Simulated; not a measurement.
**Run report: C2H3BrClF, single-point calculation**

- system: C2H3BrClF, SMILES FC(Cl)CBr
- method: RKS r2SCANh/cc-pVDZ

The geometry comes from this level: PBE0-D4/def2-TZVP.

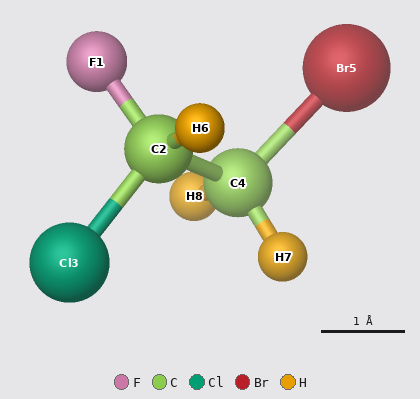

*The structure (ball-and-stick view, seen at a tilt; atoms are numbered from 1 in the order of the input).*

## Input
```yaml
crystal:
  periodic: [false, false, false]
  atoms:
    - {symbol: F, position_ang: [-0.509650, 0.152267, 1.649604]}
    - {symbol: C, position_ang: [0.384529, 0.042397, 0.640092]}
    - {symbol: Cl, position_ang: [1.371171, -1.418187, 0.903046]}
    - {symbol: C, position_ang: [-0.314236, -0.094099, -0.683709]}
    - {symbol: Br, position_ang: [-1.271932, 1.532913, -1.114814]}
    - {symbol: H, position_ang: [1.062442, 0.895347, 0.677150]}
    - {symbol: H, position_ang: [0.407775, -0.262191, -1.477993]}
    - {symbol: H, position_ang: [-1.037902, -0.905548, -0.649276]}
basis:
  gaussian: {orbitals: cc-pVDZ, nuclear_model: gaussian}
hamiltonian: {xc: {name: r2SCANh}}
```

Run on 4 threads of Arm Neoverse V2, 23 GiB of memory available, shared host.

Launch command:
```bash
dft run in.yaml --threads 4 --pin off --events-out ev --progress --plain --max-ram 10444MiB
```

## Output
```
Functional definition: r2SCANh
  name "r2SCANh"
  cite "Bursch, Neugebauer, Ehlert & Grimme, J. Chem. Phys. 156, 134105 (2022) doi:10.1063/5.0086040"
  cite "Furness, Kaplan, Ning, Perdew & Sun, J. Phys. Chem. Lett. 11, 8208 (2020) doi:10.1021/acs.jpclett.0c02405"
  cite "Furness, Kaplan, Ning, Perdew & Sun, J. Phys. Chem. Lett. 11, 9248 (2020) doi:10.1021/acs.jpclett.0c03077"
  parent r2scan
  parameter a = 0.1
  parameter k0 = 0.174
  parameter k1 = 0.065
  parameter a1 = 4.9479
  exchange = (1 - a)*r2scan_x(k0 = k0, k1 = k1, a1 = a1) + a*exact_x
  correlation = r2scan_c
1028 factors; integrals over basis functions are off by at most 1.1e-3 eV
mean field evaluation 1: about -87401.6372 eV, gradient 3.3e1 eV
mean field evaluation 2: about -87399.7270 eV, gradient 4.2e1 eV
mean field evaluation 4: about -87404.0339 eV, gradient 1.7e0 eV
mean field evaluation 8: about -87404.1157 eV, gradient 9.8e-2 eV
mean field evaluation 16: about -87404.1158 eV, gradient 2.9e-5 eV
mean field -87404.11576014 eV, -3212.0420095477 hartree, gradient 2.9e-5 eV, S^2 0.000000; 0 other end points of the search recorded, 0 dependent functions left out
reference -87404.11576673 eV, -3212.0420097898 hartree; 38, 38 occupied and 64, 64 virtual orbitals, 1028 factors
Total energy: -87404.11576673 eV, -3212.0420097898 hartree
```

## Key numbers

- outcome: converged
- total energy: −87404.1158 eV
- SCF solution under orbital rotations: stable
- wall time: 2.3 s (CPU time 7.9 s)
- peak memory: 0.45 GiB
